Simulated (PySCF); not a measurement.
# FLi (SMILES [Li][F]): B3LYP/STO-3G

Aim: the vertical ionisation energy of FLi at B3LYP/STO-3G, from 2 runs. The job is set up through a Python script.

Program for the calculation: PySCF 2.14.0.

## 1. The molecule

FLi: 2 atoms, total charge 0, spin state singlet. As SMILES, `[Li][F]`. Geometry: relaxed at PBE0-D4/def2-TZVP.

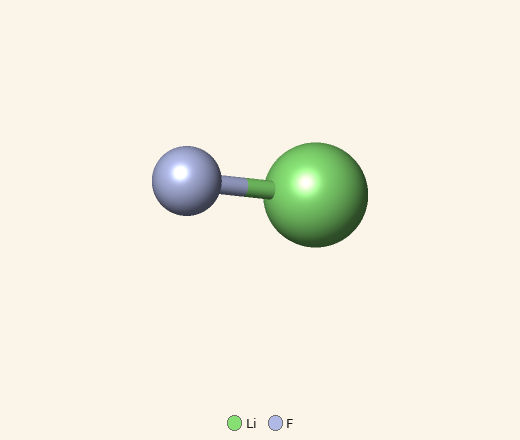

The structure, seen from a chosen angle (lithium green, fluorine light blue).

## 2. A single-point energy at B3LYP/STO-3G

The input, run.py:

```python
# [Li][F]
from pyscf import gto, dft

mol = gto.Mole()
mol.atom = '''
Li      -0.664430       0.218370      -0.344950
F        0.664430      -0.218370       0.344950
'''
mol.charge = 0
mol.verbose = 4
mol.spin = 0
mol.basis = 'sto-3g'
mol.max_memory = 1860
mol.build()

mf = dft.RKS(mol)
mf.xc = 'b3lyp'
mf.conv_tol = 1e-10
mf.grids.level = 5
mf.kernel()
if not mf.converged:
    mf = mf.newton().run(mf.mo_coeff, mf.mo_occ)

e_final = mf.e_tot
print('E = %.10f Eh' % e_final)
```

Run with:

```sh
$ OMP_NUM_THREADS=1 python run.py
```

Output:

```text
PySCF version 2.14.0

[INPUT] num. atoms = 2
[INPUT] num. electrons = 12
[INPUT] charge = 0
[INPUT] spin (= nelec alpha-beta = 2S) = 0
[INPUT] symmetry False subgroup None
[INPUT] Mole.unit = angstrom
[INPUT] Symbol           X                Y                Z      unit          X                Y                Z       unit  Magmom
[INPUT]  1 Li    -0.664430000000   0.218370000000  -0.344950000000 AA   -1.255590728945   0.412659493821  -0.651861026669 Bohr   0.0
[INPUT]  2 F      0.664430000000  -0.218370000000   0.344950000000 AA    1.255590728945  -0.412659493821   0.651861026669 Bohr   0.0

nuclear repulsion = 9.16077000317183
number of shells = 6
number of NR pGTOs = 30
number of NR cGTOs = 10
basis = sto-3g
ecp = {}

******** <class 'pyscf.dft.rks.RKS'> ********
method = RKS
initial guess = minao
damping factor = 0
level_shift factor = 0
DIIS = <class 'pyscf.scf.diis.CDIIS'>
diis_start_cycle = 1
diis_space = 8
diis_damp = 0
SCF conv_tol = 1e-10
SCF conv_tol_grad = None
SCF max_cycles = 50
direct_scf = True
direct_scf_tol = 1e-13
XC library pyscf.dft.libxc version 7.0.0
    S. Lehtola, C. Steigemann, M. J.T. Oliveira, and M. A.L. Marques.,  SoftwareX 7, 1–5 (2018)
XC functionals = b3lyp
    P. J. Stephens, F. J. Devlin, C. F. Chabalowski, and M. J. Frisch.,  J. Phys. Chem. 98, 11623 (1994)
radial grids:
    Treutler-Ahlrichs [JCP 102, 346 (1995); DOI:10.1063/1.469408] (M4) radial grids

becke partition: Becke, JCP 88, 2547 (1988); DOI:10.1063/1.454033
pruning grids: <function nwchem_prune>
grids dens level: 5
symmetrized grids: False
atomic radii adjust function: <function treutler_atomic_radii_adjust>
small_rho_cutoff = 0
Set gradient conv threshold to 1e-05
Initial guess from minao.
tot grids = 85456
init E= -105.61097655924
  HOMO = -0.454856341781896  LUMO = -0.0819218121367595  gap/eV = 10.14807
cycle= 1 E= -105.670151095232  delta_E= -0.0592  |g|= 0.444  |ddm|= 1.35
  HOMO = 0.00520412474144078  LUMO = 0.118466977245342  gap/eV = 3.08204
cycle= 2 E= -98.6806021333936  delta_E= 6.99  |g|= 4.04  |ddm|= 4.32
  HOMO = -0.125814783653218  LUMO = -0.0105858343283631  gap/eV = 3.13554
cycle= 3 E= -105.793457359942  delta_E= -7.11  |g|= 0.301  |ddm|= 3.74
  HOMO = -0.159511074928977  LUMO = -0.0197608924235778  gap/eV = 3.80280
cycle= 4 E= -105.811415656998  delta_E= -0.018  |g|= 0.191  |ddm|= 0.119
  HOMO = -0.190876075431183  LUMO = -0.019888448646908  gap/eV = 4.65281
cycle= 5 E= -105.824565654996  delta_E= -0.0131  |g|= 0.0356  |ddm|= 0.186
  HOMO = -0.197889284556181  LUMO = -0.0198504330291417  gap/eV = 4.84468
cycle= 6 E= -105.825089937157  delta_E= -0.000524  |g|= 0.000695  |ddm|= 0.0455
  HOMO = -0.198007238146515  LUMO = -0.0198323558174557  gap/eV = 4.84839
cycle= 7 E= -105.825090150192  delta_E= -2.13e-07  |g|= 0.000132  |ddm|= 0.00116
  HOMO = -0.1979668717876  LUMO = -0.0198292318749804  gap/eV = 4.84737
cycle= 8 E= -105.825090157424  delta_E= -7.23e-09  |g|= 4.05e-06  |ddm|= 0.000176
  HOMO = -0.197965821840722  LUMO = -0.0198292020445172  gap/eV = 4.84734
cycle= 9 E= -105.825090157431  delta_E= -6.74e-12  |g|= 2.98e-08  |ddm|= 5.34e-06
  HOMO = -0.197965847144595  LUMO = -0.0198292028611207  gap/eV = 4.84734
Extra cycle  E= -105.825090157431  delta_E= -8.53e-14  |g|= 7.73e-08  |ddm|= 1.58e-07
converged SCF energy = -105.825090157431
E = -105.8250901574 Eh
```

Wall time 1.9 s (1 thread of Intel Xeon Platinum 8259CL at 2.50GHz (Skylake/Cascade Lake), shared host); peak memory 0.14 GiB.

## 3. The doublet cation, same level

The input, job.py:

```python
from pyscf import gto, dft

mol = gto.Mole()
mol.atom = '''
Li    -1.255591     0.412659    -0.651861
F      1.255591    -0.412659     0.651861
'''
mol.verbose = 3
mol.unit = 'bohr'
mol.spin = 1
mol.basis = 'sto-3g'
mol.max_memory = 1860
mol.charge = 1
mol.build()

mf = dft.UKS(mol, xc='b3lyp')
mf.grids.level = 5
mf.conv_tol = 1e-10
mf.kernel()
if not mf.converged:
    mf = mf.newton().run(mf.mo_coeff, mf.mo_occ)

e_tot = mf.e_tot
print('E(%s) = %.9f' % ('B3LYP', e_tot))
```

Run with:

```sh
$ OMP_NUM_THREADS=1 python job.py
```

Output:

```text
converged SCF energy = -105.506315560726  <S^2> = 0.75070724  2S+1 = 2.0007071
E(B3LYP) = -105.506315561
```

Run time: 3 s. Hardware: 1 thread of Intel Xeon Platinum 8259CL at 2.50GHz (Skylake/Cascade Lake), shared host; peak memory 0.16 GiB.

## 4. Summary of results

Level: B3LYP/STO-3G.

| quantity | value |
| --- | --- |
| singlet FLi: total energy | -105.82509 Eh |
| singlet FLi: dipole moment | 2.56 D |
| singlet FLi: HOMO energy | -5.39 eV |
| singlet FLi: LUMO energy | -0.54 eV |
| singlet FLi: HOMO–LUMO gap | 4.85 eV |
| doublet cation: total energy | -105.50632 Eh |
| doublet cation: HOMO energy (highest over α and β) | -17.43 eV |
| doublet cation: LUMO energy (lowest over α and β) | -12.82 eV |
| doublet cation: ⟨S²⟩ | 0.751 |
| vertical ionisation energy (to the doublet cation) | 8.674 eV |

The vertical ionisation energy comes to 8.67 eV (837 kJ/mol). The negative HOMO energy of the first species, 5.39 eV, lies 3.29 eV below that difference.
